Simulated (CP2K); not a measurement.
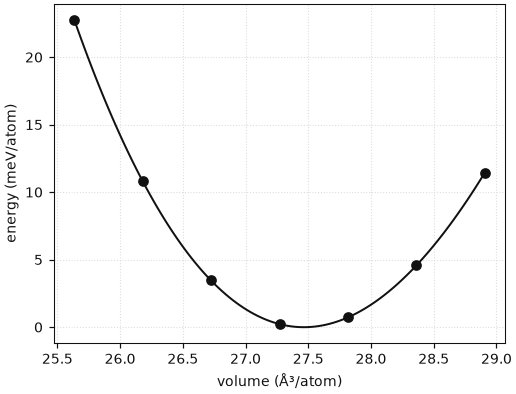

Plotted: energy against volume for SnSe, space group Fm-3m (No. 225).

Structure:
```xyz
2
Lattice="4.2568 0.0000 0.0000 2.1284 3.6865 0.0000 2.1284 1.2288 3.4756" Properties=species:S:1:pos:R:3 pbc="T T T"
Sn    0.0000    0.0000    0.0000
Se    4.2568    2.4577    1.7378
```

Computed with CP2K 2026.2: DFT in Gaussian orbitals with a plane-wave density, no spin polarisation; energies at scaled volumes of the given cell, shape and fractions fixed, counted from the fit's minimum, third-order Birch-Murnaghan fit. Level: PBEsol.

```json
{"setting": "k mesh", "value": "8×8×8"}
{"setting": "occupations", "value": "Fermi–Dirac"}
{"setting": "smearing width", "value": "0.1 eV"}
{"setting": "potentials", "value": "GTH PBE with UZH DZVP basis"}
{"setting": "density cutoff", "value": "6123 eV"}
{"setting": "program settings", "value": "ngrids 5, basis sets Sn DZVP-MOLOPT-PBE-GTH-q4, basis sets Se DZVP-MOLOPT-PBE-GTH-q6, cutoff ry 450 Ry, rel cutoff ry 60 Ry"}
```

From this curve and the settings, what does the calculation give for the pressure at the same points?

The pressure falls from 4.25 GPa at volume 25.63 Å³/atom to −2.43 GPa at 28.91 Å³/atom, and changes sign near 27.47 Å³/atom.

```json
{"volume (Å³/atom)": "25.63", "pressure (GPa)": "4.25"}
{"volume (Å³/atom)": "26.18", "pressure (GPa)": "2.82"}
{"volume (Å³/atom)": "26.73", "pressure (GPa)": "1.53"}
{"volume (Å³/atom)": "27.27", "pressure (GPa)": "0.38"}
{"volume (Å³/atom)": "27.82", "pressure (GPa)": "-0.66"}
{"volume (Å³/atom)": "28.36", "pressure (GPa)": "-1.59"}
{"volume (Å³/atom)": "28.91", "pressure (GPa)": "-2.43"}
```

Cost: the PBEsol equation of state behind this (2 atoms in its input) took 71 s of wall time on 2 threads of Arm Neoverse V1. The host was shared, so the time is rough.
